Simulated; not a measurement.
## Single-point calculation of CH3AlF2

- system: CH3AlF2
- method: RKS r2SCAN0-D4/def2-TZVPP

The geometry comes from this level: PBE0-D4/def2-TZVP.

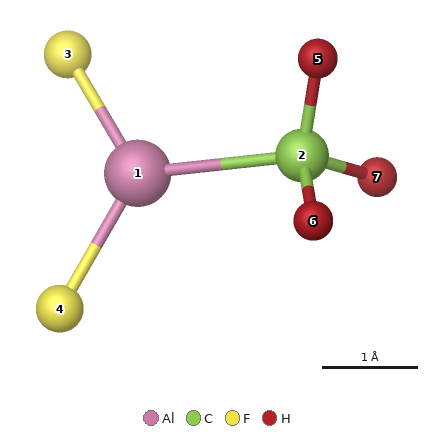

Figure 1. The input geometry (ball-and-stick view, seen at a tilt; atoms are numbered from 1 in the order of the input). Sticks mark near contacts.

## Input file
```yaml
crystal:
  periodic: [false, false, false]
  atoms:
    - {symbol: Al, position_ang: [-0.350813, -0.822971, -0.468508]}
    - {symbol: C, position_ang: [1.158685, -1.057921, 0.704337]}
    - {symbol: F, position_ang: [-0.166087, -0.485312, -2.066763]}
    - {symbol: F, position_ang: [-1.898843, -0.962084, 0.067030]}
    - {symbol: H, position_ang: [2.014708, -0.465350, 0.375017]}
    - {symbol: H, position_ang: [0.911806, -0.782156, 1.731609]}
    - {symbol: H, position_ang: [1.472079, -2.106286, 0.713908]}
basis:
  gaussian: {orbitals: def2-TZVPP}
hamiltonian: {xc: {name: r2SCAN0}, dispersion: d4}
```

Run on 8 threads of Intel Xeon, 31 GiB of memory available, shared host.

Launched with:
```bash
dft run in.yaml --threads 8 --pin off --events-out ev --progress --plain --max-ram 19148MiB
```

## The program's output
```
Functional definition: r2SCAN0
  name "r2SCAN0"
  cite "Bursch, Neugebauer, Ehlert & Grimme, J. Chem. Phys. 156, 134105 (2022) doi:10.1063/5.0086040"
  cite "Furness, Kaplan, Ning, Perdew & Sun, J. Phys. Chem. Lett. 11, 8208 (2020) doi:10.1021/acs.jpclett.0c02405"
  cite "Furness, Kaplan, Ning, Perdew & Sun, J. Phys. Chem. Lett. 11, 9248 (2020) doi:10.1021/acs.jpclett.0c03077"
  parent r2scan
  parameter a = 0.25
  parameter k0 = 0.174
  parameter k1 = 0.065
  parameter a1 = 4.9479
  exchange = (1 - a)*r2scan_x(k0 = k0, k1 = k1, a1 = a1) + a*exact_x
  correlation = r2scan_c
969 factors; their error is unknown
mean field evaluation 1: about -13111.8615 eV, gradient 6.7e1 eV
mean field evaluation 2: about -13108.2329 eV, gradient 8.3e1 eV
mean field evaluation 4: about -13119.7451 eV, gradient 2.5e0 eV
mean field evaluation 8: about -13119.7607 eV, gradient 4.9e-2 eV
mean field evaluation 16: about -13119.7874 eV, gradient 5.9e-5 eV
mean field -13119.78739619 eV, -482.1432938986 hartree, gradient 5.9e-5 eV, S^2 0.000000; 0 other end points of the search recorded, 0 dependent functions left out
reference -13119.78740597 eV, -482.1432942580 hartree; 20, 20 occupied and 157, 157 virtual orbitals, 969 factors
Total energy: -13119.81423259 eV, -482.1442801180 hartree
```

## Results in brief

```tsv
quantity	value
outcome	converged
total energy	−13119.8142 eV
mean-field energy	−13119.7874 eV
dispersion energy	−0.0268 eV
SCF solution under orbital rotations	stable
wall time	0.65 s (CPU time 3.6 s)
peak memory	0.5 GiB
```
